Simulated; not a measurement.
# BPH₂ (triplet): PBE, r2SCAN, PBE0, B3LYP over vertical spin and charge gaps and displaced geometries, cc-pVDZ, part 2 of 3

Gaussian basis; cc-pVDZ, all electrons in the functionals.

## Step 16: PBE0, charge 0, triplet

Contents of in.yaml:

```yaml
crystal:
  periodic: [false, false, false]
  atoms:
    - {symbol: B, position_ang: [0.000000, 0.000000, 1.306995]}
    - {symbol: P, position_ang: [0.000000, 0.000000, -0.580784]}
    - {symbol: H, position_ang: [0.000000, 1.031797, 1.914372]}
    - {symbol: H, position_ang: [0.000000, -1.031797, 1.914372]}
basis:
  gaussian: {orbitals: cc-pVDZ}
magnetization: {spin_polarized: true, initial_magnetization: 2}
hamiltonian: {xc: {name: PBE0}}
output: {orbitals: {seedname: orbitals}}
```

Run with:

```console
> dft run in.yaml --threads 1 --pin off --events-out ev --progress --plain --max-ram 2393MiB
```

The log of the run, cut to the lines that bear on the results:

```text
Functional definition: PBE0
  name "PBE0"
  cite "Adamo & Barone, J. Chem. Phys. 110, 6158 (1999) doi:10.1063/1.478522"
  cite "Perdew, Burke & Ernzerhof, Phys. Rev. Lett. 77, 3865 (1996) doi:10.1103/PhysRevLett.77.3865"
  parent pbe
[...]
409 factors; integrals over basis functions are off by at most 8.1e-4 eV
[...]
mean field -9990.48856339 eV, -367.1436829083 hartree, gradient 6.4e-5 eV, S^2 2.005978; 1 other end points of the search recorded, 0 dependent functions left out
reference -9990.48858581 eV, -367.1436837321 hartree; 12, 10 occupied and 30, 32 virtual orbitals, 409 factors
Total energy: -9990.48858581 eV, -367.1436837321 hartree
```

Wall time 4.4 s (1 thread of Intel Xeon at 2.50GHz, shared host).

From the report: ⟨S²⟩ of the determinant 2.006 (pure triplet: 2.00).

## Step 17: PBE0, charge 0, singlet

Changes to in.yaml since step 16:

```diff
@@ -9,4 +9,4 @@
   gaussian: {orbitals: cc-pVDZ}
-magnetization: {spin_polarized: true, initial_magnetization: 2}
+magnetization: {spin_polarized: true, initial_magnetization: 0}
 hamiltonian: {xc: {name: PBE0}}
-output: {orbitals: {seedname: orbitals}}
+output: {forces: true, orbitals: {seedname: orbitals}}
```

Launched as before.

The log of the run:

```text
Functional definition: PBE0
  name "PBE0"
  cite "Adamo & Barone, J. Chem. Phys. 110, 6158 (1999) doi:10.1063/1.478522"
  cite "Perdew, Burke & Ernzerhof, Phys. Rev. Lett. 77, 3865 (1996) doi:10.1103/PhysRevLett.77.3865"
  parent pbe
  parameter a = 0.25
  parameter kappa = 0.804
  parameter beta = 0.06672455060314922
  exchange = (1 - a)*pbe_x(kappa = kappa, mu = beta*pi^2/3) + a*exact_x
  correlation = pbe_c(beta = beta)
409 factors; integrals over basis functions are off by at most 8.1e-4 eV
mean field evaluation 1: about -9986.7099 eV, gradient 2.1e1 eV
mean field evaluation 2: about -9969.8268 eV, gradient 4.8e1 eV
mean field evaluation 4: about -9990.1413 eV, gradient 1.7e0 eV
mean field evaluation 8: about -9990.2351 eV, gradient 1.6e-1 eV
mean field evaluation 16: about -9990.3093 eV, gradient 5.2e-1 eV
mean field evaluation 32: about -9990.2298 eV, gradient 5.7e-1 eV
mean field -9990.44908663 eV, -367.1422321639 hartree, gradient 2.5e-5 eV, S^2 0.706638; 7 other end points of the search recorded, 0 dependent functions left out
the calculation of the forces begins
reference -9990.44910741 eV, -367.1422329278 hartree; 11, 11 occupied and 31, 31 virtual orbitals, 409 factors
Total energy: -9990.44910741 eV, -367.1422329278 hartree
Atom 0 at     0.000000     0.000000     1.306995 Å, force     0.000000     0.000000    -1.497067 eV/Å
Atom 1 at     0.000000     0.000000    -0.580784 Å, force    -0.000000    -0.000000     1.278050 eV/Å
Atom 2 at     0.000000     1.031797     1.914372 Å, force    -0.000005     0.314701     0.109508 eV/Å
Atom 3 at     0.000000    -1.031797     1.914372 Å, force     0.000005    -0.314701     0.109508 eV/Å
Dipole moment:    -0.000000     0.000000     0.009781 e Å
```

It took 14 s on 1 thread of Intel Xeon at 2.50GHz, shared host.

From the report: ⟨S²⟩ of the determinant 0.707 (pure singlet: 0.00). The determinant is far from a pure spin state, so its energy mixes those of several spin states (harmless only where they are near-degenerate, as at dissociation).

From charge 0, triplet: +3.8 kJ/mol.

Orbitals, density, ELF and potential are computed afterwards from the orbital file.

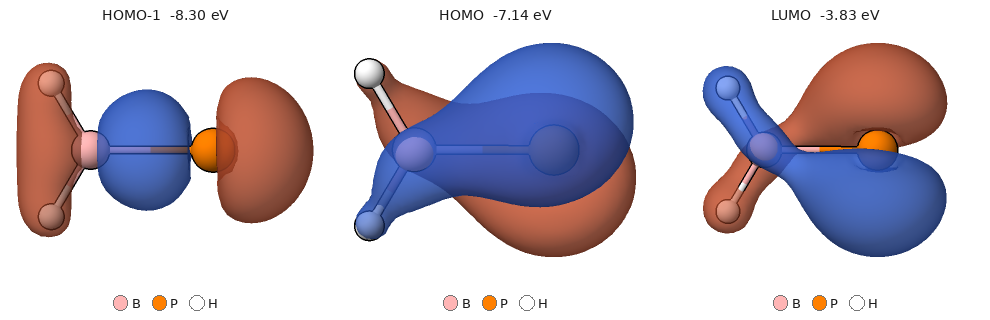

Frontier orbitals at PBE0/cc-pVDZ (alpha spin); each surface holds 70 % of the orbital's density, blue and red mark the sign.

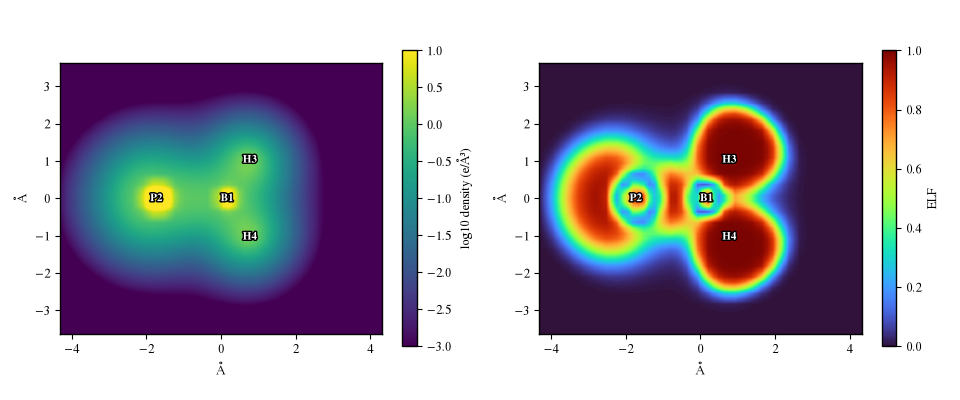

Density (left) and ELF (right) in a plane through or near 4 of the atoms.

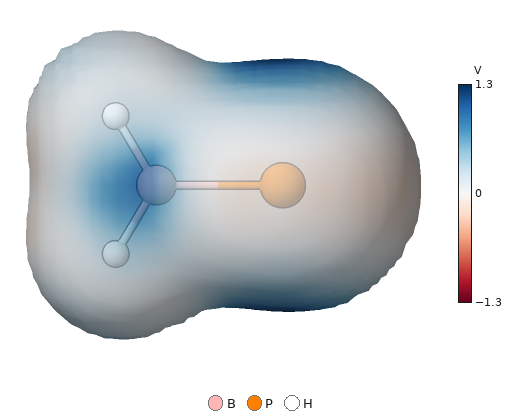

The potential that a unit positive charge feels on the 0.002 e/bohr³ surface, from -0.17 to 1.30 V.

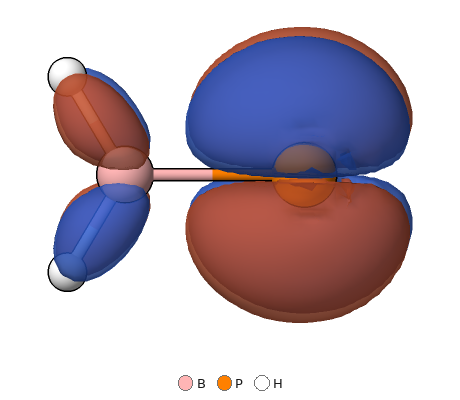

Spin density at ±0.02 e/Å³ (alpha excess blue, beta excess red).

## Step 18: PBE0, charge 0, quintet

Changes to in.yaml since step 17:

```diff
@@ -9,4 +9,4 @@
   gaussian: {orbitals: cc-pVDZ}
-magnetization: {spin_polarized: true, initial_magnetization: 0}
+magnetization: {spin_polarized: true, initial_magnetization: 4}
 hamiltonian: {xc: {name: PBE0}}
-output: {forces: true, orbitals: {seedname: orbitals}}
+output: {orbitals: {seedname: orbitals}}
```

Launched as before.

The log of the run, cut to the lines that bear on the results:

```text
Functional definition: PBE0
  name "PBE0"
  cite "Adamo & Barone, J. Chem. Phys. 110, 6158 (1999) doi:10.1063/1.478522"
  cite "Perdew, Burke & Ernzerhof, Phys. Rev. Lett. 77, 3865 (1996) doi:10.1103/PhysRevLett.77.3865"
  parent pbe
[...]
409 factors; integrals over basis functions are off by at most 8.1e-4 eV
[...]
mean field -9986.45445860 eV, -366.9954322918 hartree, gradient 8.3e-5 eV, S^2 6.003294; 0 other end points of the search recorded, 0 dependent functions left out
reference -9986.45448163 eV, -366.9954331380 hartree; 13, 9 occupied and 29, 33 virtual orbitals, 409 factors
Total energy: -9986.45448163 eV, -366.9954331380 hartree
```

Wall time 6 s (1 thread of Intel Xeon at 2.50GHz, shared host).

From the report: ⟨S²⟩ of the determinant 6.003 (pure quintet: 6.00).

From charge 0, triplet: +389.2 kJ/mol.

## Step 19: PBE0, charge 1, doublet

Changes to in.yaml since step 18:

```diff
@@ -9,3 +9,4 @@
   gaussian: {orbitals: cc-pVDZ}
-magnetization: {spin_polarized: true, initial_magnetization: 4}
+total_charge: 1
+magnetization: {spin_polarized: true, initial_magnetization: 1}
 hamiltonian: {xc: {name: PBE0}}
```

Launched as before.

The log of the run, cut to the lines that bear on the results:

```text
Functional definition: PBE0
  name "PBE0"
  cite "Adamo & Barone, J. Chem. Phys. 110, 6158 (1999) doi:10.1063/1.478522"
  cite "Perdew, Burke & Ernzerhof, Phys. Rev. Lett. 77, 3865 (1996) doi:10.1103/PhysRevLett.77.3865"
  parent pbe
[...]
409 factors; integrals over basis functions are off by at most 8.1e-4 eV
[...]
mean field -9981.11468670 eV, -366.7991992937 hartree, gradient 2.0e-5 eV, S^2 0.756533; 2 other end points of the search recorded, 0 dependent functions left out
reference -9981.11470704 eV, -366.7992000412 hartree; 11, 10 occupied and 31, 32 virtual orbitals, 409 factors
Total energy: -9981.11470704 eV, -366.7992000412 hartree
```

Run time: 4.3 s. Hardware: 1 thread of Intel Xeon at 2.50GHz, shared host.

From the report: ⟨S²⟩ of the determinant 0.757 (pure doublet: 0.75).

From charge 0, triplet: +904.4 kJ/mol.

## Step 20: PBE0, charge 1, quartet

Changes to in.yaml since step 19:

```diff
@@ -10,4 +10,4 @@
 total_charge: 1
-magnetization: {spin_polarized: true, initial_magnetization: 1}
+magnetization: {spin_polarized: true, initial_magnetization: 3}
 hamiltonian: {xc: {name: PBE0}}
-output: {orbitals: {seedname: orbitals}}
+output: {forces: true, orbitals: {seedname: orbitals}}
```

Launched as before.

The log of the run:

```text
Functional definition: PBE0
  name "PBE0"
  cite "Adamo & Barone, J. Chem. Phys. 110, 6158 (1999) doi:10.1063/1.478522"
  cite "Perdew, Burke & Ernzerhof, Phys. Rev. Lett. 77, 3865 (1996) doi:10.1103/PhysRevLett.77.3865"
  parent pbe
  parameter a = 0.25
  parameter kappa = 0.804
  parameter beta = 0.06672455060314922
  exchange = (1 - a)*pbe_x(kappa = kappa, mu = beta*pi^2/3) + a*exact_x
  correlation = pbe_c(beta = beta)
409 factors; integrals over basis functions are off by at most 8.1e-4 eV
mean field evaluation 1: about -9976.3904 eV, gradient 2.0e1 eV
mean field evaluation 2: about -9972.1600 eV, gradient 3.0e1 eV
mean field evaluation 4: about -9979.9319 eV, gradient 1.1e0 eV
mean field evaluation 8: about -9980.0369 eV, gradient 2.8e-2 eV
mean field evaluation 16: about -9980.0369 eV, gradient 6.0e-5 eV
mean field -9980.03693079 eV, -366.7595924946 hartree, gradient 6.0e-5 eV, S^2 3.751369; 0 other end points of the search recorded, 0 dependent functions left out
the calculation of the forces begins
reference -9980.03695216 eV, -366.7595932798 hartree; 12, 9 occupied and 30, 33 virtual orbitals, 409 factors
Total energy: -9980.03695216 eV, -366.7595932798 hartree
Atom 0 at     0.000000     0.000000     1.306995 Å, force    -0.000000     0.000000     2.648936 eV/Å
Atom 1 at     0.000000     0.000000    -0.580784 Å, force    -0.000000    -0.000000    -1.344573 eV/Å
Atom 2 at     0.000000     1.031797     1.914372 Å, force     0.000000     0.654885    -0.652181 eV/Å
Atom 3 at     0.000000    -1.031797     1.914372 Å, force    -0.000000    -0.654885    -0.652181 eV/Å
Dipole moment:    -0.000000     0.000000     0.085375 e Å
```

It took 4.3 s on 1 thread of Intel Xeon at 2.50GHz, shared host.

From the report: ⟨S²⟩ of the determinant 3.751 (pure quartet: 3.75).

From charge 0, triplet: +1008.4 kJ/mol.

## Step 21: PBE0, displaced geometry v1

Contents of in.yaml:

```yaml
crystal:
  periodic: [false, false, false]
  atoms:
    - {symbol: B, position_ang: [0.000785, 0.010874, 1.316671]}
    - {symbol: P, position_ang: [-0.000048, -0.005269, -0.582261]}
    - {symbol: H, position_ang: [0.047916, 1.085838, 1.870281]}
    - {symbol: H, position_ang: [-0.054861, -1.040570, 1.900084]}
basis:
  gaussian: {orbitals: cc-pVDZ}
magnetization: {spin_polarized: true, initial_magnetization: 2}
hamiltonian: {xc: {name: PBE0}}
output: {forces: true, orbitals: {seedname: orbitals}}
```

Launched as before.

The log of the run:

```text
Functional definition: PBE0
  name "PBE0"
  cite "Adamo & Barone, J. Chem. Phys. 110, 6158 (1999) doi:10.1063/1.478522"
  cite "Perdew, Burke & Ernzerhof, Phys. Rev. Lett. 77, 3865 (1996) doi:10.1103/PhysRevLett.77.3865"
  parent pbe
  parameter a = 0.25
  parameter kappa = 0.804
  parameter beta = 0.06672455060314922
  exchange = (1 - a)*pbe_x(kappa = kappa, mu = beta*pi^2/3) + a*exact_x
  correlation = pbe_c(beta = beta)
409 factors; integrals over basis functions are off by at most 9.0e-4 eV
mean field evaluation 1: about -9988.9332 eV, gradient 1.3e1 eV
mean field evaluation 2: about -9988.8384 eV, gradient 1.4e1 eV
mean field evaluation 4: about -9990.3982 eV, gradient 8.1e-1 eV
mean field evaluation 8: about -9990.4822 eV, gradient 1.1e-1 eV
mean field evaluation 16: about -9990.4824 eV, gradient 4.0e-5 eV
mean field -9990.48240073 eV, -367.1434564346 hartree, gradient 4.1e-5 eV, S^2 2.005972; 2 other end points of the search recorded, 0 dependent functions left out
the calculation of the forces begins
reference -9990.48242320 eV, -367.1434572605 hartree; 12, 10 occupied and 30, 32 virtual orbitals, 409 factors
Total energy: -9990.48242320 eV, -367.1434572605 hartree
Atom 0 at     0.000785     0.010874     1.316671 Å, force    -0.016795     0.136515    -0.293055 eV/Å
Atom 1 at    -0.000048    -0.005269    -0.582261 Å, force     0.005632    -0.011253    -0.110232 eV/Å
Atom 2 at     0.047916     1.085838     1.870281 Å, force     0.002159    -0.138333     0.176197 eV/Å
Atom 3 at    -0.054861    -1.040570     1.900084 Å, force     0.009004     0.013070     0.227090 eV/Å
Dipole moment:     0.001100    -0.001086     0.075590 e Å
```

Wall time 4.7 s (1 thread of Intel Xeon at 2.50GHz, shared host).

From the report: ⟨S²⟩ of the determinant 2.006 (pure triplet: 2.00).

From charge 0, triplet: +0.6 kJ/mol.

## Step 22: PBE0, displaced geometry v2

Contents of in.yaml:

```yaml
crystal:
  periodic: [false, false, false]
  atoms:
    - {symbol: B, position_ang: [0.118741, -0.003543, 1.298220]}
    - {symbol: P, position_ang: [-0.046134, 0.004831, -0.577965]}
    - {symbol: H, position_ang: [0.030487, 1.004204, 1.909011]}
    - {symbol: H, position_ang: [0.113595, -1.114659, 1.927225]}
basis:
  gaussian: {orbitals: cc-pVDZ}
magnetization: {spin_polarized: true, initial_magnetization: 2}
hamiltonian: {xc: {name: PBE0}}
output: {orbitals: {seedname: orbitals}}
```

Launched as before.

The log of the run, cut to the lines that bear on the results:

```text
Functional definition: PBE0
  name "PBE0"
  cite "Adamo & Barone, J. Chem. Phys. 110, 6158 (1999) doi:10.1063/1.478522"
  cite "Perdew, Burke & Ernzerhof, Phys. Rev. Lett. 77, 3865 (1996) doi:10.1103/PhysRevLett.77.3865"
  parent pbe
[...]
409 factors; integrals over basis functions are off by at most 9.0e-4 eV
[...]
mean field -9990.41547454 eV, -367.1409969424 hartree, gradient 7.7e-5 eV, S^2 2.006014; 2 other end points of the search recorded, 0 dependent functions left out
reference -9990.41549690 eV, -367.1409977643 hartree; 12, 10 occupied and 30, 32 virtual orbitals, 409 factors
Total energy: -9990.41549690 eV, -367.1409977643 hartree
```

Run time: 4.2 s. Hardware: 1 thread of Intel Xeon at 2.50GHz, shared host.

From the report: ⟨S²⟩ of the determinant 2.006 (pure triplet: 2.00).

From charge 0, triplet: +7.1 kJ/mol.

## Step 23: B3LYP, charge 0, triplet

Contents of in.yaml:

```yaml
crystal:
  periodic: [false, false, false]
  atoms:
    - {symbol: B, position_ang: [0.000000, 0.000000, 1.306995]}
    - {symbol: P, position_ang: [0.000000, 0.000000, -0.580784]}
    - {symbol: H, position_ang: [0.000000, 1.031797, 1.914372]}
    - {symbol: H, position_ang: [0.000000, -1.031797, 1.914372]}
basis:
  gaussian: {orbitals: cc-pVDZ}
magnetization: {spin_polarized: true, initial_magnetization: 2}
hamiltonian: {xc: {name: B3LYP}}
```

Same command.

The log of the run, cut to the lines that bear on the results:

```text
Functional definition: B3LYP
  name "B3LYP"
  cite "Stephens, Devlin, Chabalowski & Frisch, J. Phys. Chem. 98, 11623 (1994) doi:10.1021/j100096a001"
  cite "Becke, Phys. Rev. A 38, 3098 (1988) doi:10.1103/PhysRevA.38.3098"
  cite "Lee, Yang & Parr, Phys. Rev. B 37, 785 (1988) doi:10.1103/PhysRevB.37.785"
  cite "Vosko, Wilk & Nusair, Can. J. Phys. 58, 1200 (1980) doi:10.1139/p80-159"
[...]
409 factors; integrals over basis functions are off by at most 8.1e-4 eV
[...]
mean field -9995.69394096 eV, -367.3349770057 hartree, gradient 6.4e-5 eV, S^2 2.004224; 1 other end points of the search recorded, 0 dependent functions left out
reference -9995.69414784 eV, -367.3349846083 hartree; 12, 10 occupied and 30, 32 virtual orbitals, 409 factors
Total energy: -9995.69414784 eV, -367.3349846083 hartree
```

Wall time 5.5 s (1 thread of Intel Xeon at 2.50GHz, shared host).

From the report: ⟨S²⟩ of the determinant 2.004 (pure triplet: 2.00).

## Step 24: B3LYP, charge 0, singlet

Changes to in.yaml since step 23:

```diff
@@ -9,3 +9,3 @@
   gaussian: {orbitals: cc-pVDZ}
-magnetization: {spin_polarized: true, initial_magnetization: 2}
+magnetization: {spin_polarized: true, initial_magnetization: 0}
 hamiltonian: {xc: {name: B3LYP}}
```

Same command.

The log of the run, cut to the lines that bear on the results:

```text
Functional definition: B3LYP
  name "B3LYP"
  cite "Stephens, Devlin, Chabalowski & Frisch, J. Phys. Chem. 98, 11623 (1994) doi:10.1021/j100096a001"
  cite "Becke, Phys. Rev. A 38, 3098 (1988) doi:10.1103/PhysRevA.38.3098"
  cite "Lee, Yang & Parr, Phys. Rev. B 37, 785 (1988) doi:10.1103/PhysRevB.37.785"
  cite "Vosko, Wilk & Nusair, Can. J. Phys. 58, 1200 (1980) doi:10.1139/p80-159"
[...]
409 factors; integrals over basis functions are off by at most 8.1e-4 eV
[...]
mean field -9995.74236460 eV, -367.3367565416 hartree, gradient 3.1e-5 eV, S^2 0.646347; 7 other end points of the search recorded, 0 dependent functions left out
reference -9995.74256269 eV, -367.3367638212 hartree; 11, 11 occupied and 31, 31 virtual orbitals, 409 factors
Total energy: -9995.74256269 eV, -367.3367638212 hartree
```

Wall time 11 s (1 thread of Intel Xeon at 2.50GHz, shared host).

From the report: ⟨S²⟩ of the determinant 0.646 (pure singlet: 0.00). The determinant is far from a pure spin state, so its energy mixes those of several spin states (harmless only where they are near-degenerate, as at dissociation).

From charge 0, triplet: -4.7 kJ/mol.

## Step 25: B3LYP, charge 0, quintet

Changes to in.yaml since step 24:

```diff
@@ -9,3 +9,3 @@
   gaussian: {orbitals: cc-pVDZ}
-magnetization: {spin_polarized: true, initial_magnetization: 0}
+magnetization: {spin_polarized: true, initial_magnetization: 4}
 hamiltonian: {xc: {name: B3LYP}}
```

Same command.

The log of the run, cut to the lines that bear on the results:

```text
Functional definition: B3LYP
  name "B3LYP"
  cite "Stephens, Devlin, Chabalowski & Frisch, J. Phys. Chem. 98, 11623 (1994) doi:10.1021/j100096a001"
  cite "Becke, Phys. Rev. A 38, 3098 (1988) doi:10.1103/PhysRevA.38.3098"
  cite "Lee, Yang & Parr, Phys. Rev. B 37, 785 (1988) doi:10.1103/PhysRevB.37.785"
  cite "Vosko, Wilk & Nusair, Can. J. Phys. 58, 1200 (1980) doi:10.1139/p80-159"
[...]
409 factors; integrals over basis functions are off by at most 8.1e-4 eV
[...]
mean field -9991.46801180 eV, -367.1796769734 hartree, gradient 2.4e-5 eV, S^2 6.002850; 0 other end points of the search recorded, 0 dependent functions left out
reference -9991.46821533 eV, -367.1796844529 hartree; 13, 9 occupied and 29, 33 virtual orbitals, 409 factors
Total energy: -9991.46821533 eV, -367.1796844529 hartree
```

Wall time 6 s (1 thread of Intel Xeon at 2.50GHz, shared host).

From the report: ⟨S²⟩ of the determinant 6.003 (pure quintet: 6.00).

From charge 0, triplet: +407.7 kJ/mol.

## Step 26: B3LYP, charge 1, doublet

Changes to in.yaml since step 25:

```diff
@@ -9,3 +9,4 @@
   gaussian: {orbitals: cc-pVDZ}
-magnetization: {spin_polarized: true, initial_magnetization: 4}
+total_charge: 1
+magnetization: {spin_polarized: true, initial_magnetization: 1}
 hamiltonian: {xc: {name: B3LYP}}
```

Launched as before.

The log of the run, cut to the lines that bear on the results:

```text
Functional definition: B3LYP
  name "B3LYP"
  cite "Stephens, Devlin, Chabalowski & Frisch, J. Phys. Chem. 98, 11623 (1994) doi:10.1021/j100096a001"
  cite "Becke, Phys. Rev. A 38, 3098 (1988) doi:10.1103/PhysRevA.38.3098"
  cite "Lee, Yang & Parr, Phys. Rev. B 37, 785 (1988) doi:10.1103/PhysRevB.37.785"
  cite "Vosko, Wilk & Nusair, Can. J. Phys. 58, 1200 (1980) doi:10.1139/p80-159"
[...]
409 factors; integrals over basis functions are off by at most 8.1e-4 eV
[...]
mean field -9986.44797753 eV, -366.9951941167 hartree, gradient 2.0e-5 eV, S^2 0.754430; 2 other end points of the search recorded, 0 dependent functions left out
reference -9986.44816422 eV, -366.9952009775 hartree; 11, 10 occupied and 31, 32 virtual orbitals, 409 factors
Total energy: -9986.44816422 eV, -366.9952009775 hartree
```

Wall time 4.2 s (1 thread of Intel Xeon at 2.50GHz, shared host).

From the report: ⟨S²⟩ of the determinant 0.754 (pure doublet: 0.75).

From charge 0, triplet: +892.1 kJ/mol.

## Step 27: B3LYP, charge 1, quartet

Changes to in.yaml since step 26:

```diff
@@ -10,3 +10,3 @@
 total_charge: 1
-magnetization: {spin_polarized: true, initial_magnetization: 1}
+magnetization: {spin_polarized: true, initial_magnetization: 3}
 hamiltonian: {xc: {name: B3LYP}}
```

The command is unchanged.

The log of the run, cut to the lines that bear on the results:

```text
Functional definition: B3LYP
  name "B3LYP"
  cite "Stephens, Devlin, Chabalowski & Frisch, J. Phys. Chem. 98, 11623 (1994) doi:10.1021/j100096a001"
  cite "Becke, Phys. Rev. A 38, 3098 (1988) doi:10.1103/PhysRevA.38.3098"
  cite "Lee, Yang & Parr, Phys. Rev. B 37, 785 (1988) doi:10.1103/PhysRevB.37.785"
  cite "Vosko, Wilk & Nusair, Can. J. Phys. 58, 1200 (1980) doi:10.1139/p80-159"
[...]
409 factors; integrals over basis functions are off by at most 8.1e-4 eV
[...]
mean field -9985.17594762 eV, -366.9484478797 hartree, gradient 6.2e-5 eV, S^2 3.751478; 0 other end points of the search recorded, 0 dependent functions left out
reference -9985.17613475 eV, -366.9484547567 hartree; 12, 9 occupied and 30, 33 virtual orbitals, 409 factors
Total energy: -9985.17613475 eV, -366.9484547567 hartree
```

It took 3.6 s on 1 thread of Intel Xeon at 2.50GHz, shared host.

From the report: ⟨S²⟩ of the determinant 3.751 (pure quartet: 3.75).

From charge 0, triplet: +1014.8 kJ/mol.

## Step 28: B3LYP, displaced geometry v1

Contents of in.yaml:

```yaml
crystal:
  periodic: [false, false, false]
  atoms:
    - {symbol: B, position_ang: [0.000785, 0.010874, 1.316671]}
    - {symbol: P, position_ang: [-0.000048, -0.005269, -0.582261]}
    - {symbol: H, position_ang: [0.047916, 1.085838, 1.870281]}
    - {symbol: H, position_ang: [-0.054861, -1.040570, 1.900084]}
basis:
  gaussian: {orbitals: cc-pVDZ}
magnetization: {spin_polarized: true, initial_magnetization: 2}
hamiltonian: {xc: {name: B3LYP}}
```

The command is unchanged.

The log of the run, cut to the lines that bear on the results:

```text
Functional definition: B3LYP
  name "B3LYP"
  cite "Stephens, Devlin, Chabalowski & Frisch, J. Phys. Chem. 98, 11623 (1994) doi:10.1021/j100096a001"
  cite "Becke, Phys. Rev. A 38, 3098 (1988) doi:10.1103/PhysRevA.38.3098"
  cite "Lee, Yang & Parr, Phys. Rev. B 37, 785 (1988) doi:10.1103/PhysRevB.37.785"
  cite "Vosko, Wilk & Nusair, Can. J. Phys. 58, 1200 (1980) doi:10.1139/p80-159"
[...]
409 factors; integrals over basis functions are off by at most 9.0e-4 eV
[...]
mean field -9995.68673471 eV, -367.3347121808 hartree, gradient 4.4e-5 eV, S^2 2.004213; 2 other end points of the search recorded, 0 dependent functions left out
reference -9995.68694204 eV, -367.3347197999 hartree; 12, 10 occupied and 30, 32 virtual orbitals, 409 factors
Total energy: -9995.68694204 eV, -367.3347197999 hartree
```

Run time: 4.7 s. Hardware: 1 thread of Intel Xeon at 2.50GHz, shared host.

From the report: ⟨S²⟩ of the determinant 2.004 (pure triplet: 2.00).

From charge 0, triplet: +0.7 kJ/mol.

(Part 2 of 3 ends here.)
